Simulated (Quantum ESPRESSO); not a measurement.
# The B K edge of MgB₂

MgB₂ in the hexagonal space group P6/mmm, with a = 3.085 Å and c = 3.523 Å. The nearest neighbours of the B atom in question are three B at 1.78 Å. The B K edge was computed with PBE in Quantum ESPRESSO's XSpectra, from dipole transitions into the empty bands. One of the 27 atoms of the repeated cell carries a core hole, and the excited electron sits in the lowest empty state. Each line is drawn as a Lorentzian of 0.4 eV half width that widens to 1.75 eV at 25 eV.

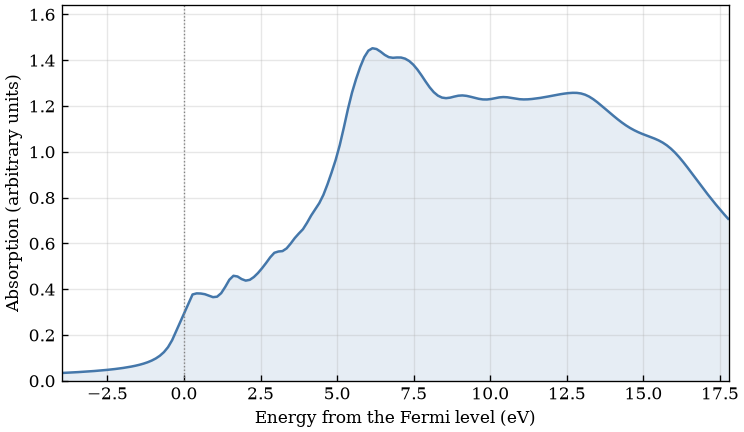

**At what energy does the absorption peak in the range shown?** 6.2 eV above the Fermi level.

**Which states does this edge probe?** Since the electron starts in a 1s level, only empty states of p character at the B atom show.

**At what energy does the curve first reach half of its greatest height?** At about 4.2 eV.

With holes 6.4 Å apart the shape may not be converged with the size of the cell.

Run times and hardware (PBE, MgB2, cutoff 58 Ry), all on 4 MPI ranks of Arm Neoverse V1, shared host:

| program | run | atoms | k-mesh | core hole | wall time |
| --- | --- | --- | --- | --- | --- |
| Quantum ESPRESSO's pw.x | SCF | 3 | 10×10×8 | – | 5.8 s |
| Quantum ESPRESSO's pw.x | SCF | 27 | 4×4×4 | XCH | 2.3 min |
| Quantum ESPRESSO's xspectra.x | absorption spectrum | 27 | 5×5×5 | XCH | 20 min |

Each time is that of one step. Some steps read the files of earlier runs, which need not all be listed here.

[This study's Quantum ESPRESSO runs used version 7.5.]
